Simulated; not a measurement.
# Phonons of Sr

Sr in the hexagonal space group P6₃/mmc, with a = 4.185 Å and c = 6.899 Å. Frequencies computed with PBEsol by linear response on a 3 × 3 × 2 mesh of wavevectors, at the computed lattice constants. The density of states beside it is slightly smoothed.

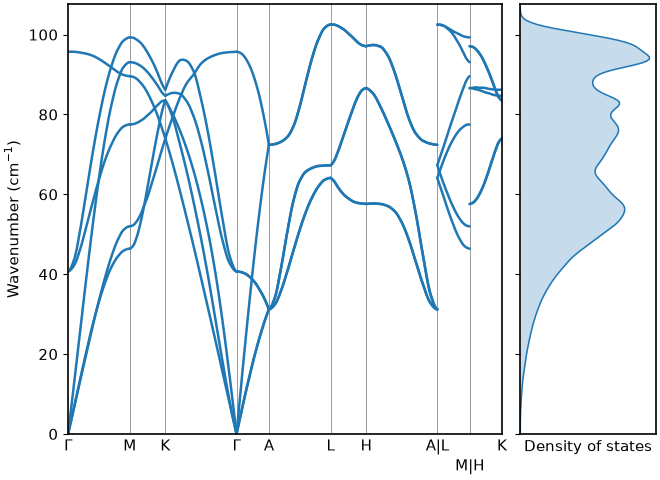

On the lines shown the spectrum ends at 102 cm⁻¹, at L. Next to Γ, towards M, the slopes of the three acoustic branches are 1.5, 1.5 and 2.8 km/s; these are the speeds of sound in that direction. At 300 K the thermal energy kT corresponds to 209 cm⁻¹; the harmonic heat capacity then reaches 99 % of the classical 3R per mole of atoms. The zero-point energy comes to 13.0 meV per atom.

```
point                  frequencies (cm⁻¹)
    Γ           0.0 (3×), 40.7 (2×), 95.7
    M  46.4, 52.0, 77.5, 89.6, 93.1, 99.3
    K    74.0 (2×), 83.5 (2×), 84.7, 86.2
    A                31.2 (4×), 72.4 (2×)
    L      64.1 (2×), 67.3 (2×), 102 (2×)
    H     57.6 (2×), 86.6 (2×), 97.1 (2×)
```

Sr normally takes another structure (Fm3̄m).

The underlying crystal structure is not the ambient form of Sr, or its cell was measured under non-ambient conditions.

Measured cost: 79 s on 4 threads of Intel Xeon Platinum 8488C (Sapphire Rapids), shared host (DFPT phonons, PBEsol, Sr, 2 atoms, k-mesh 12×12×6, cutoff 420 eV, q-mesh 3×3×2).
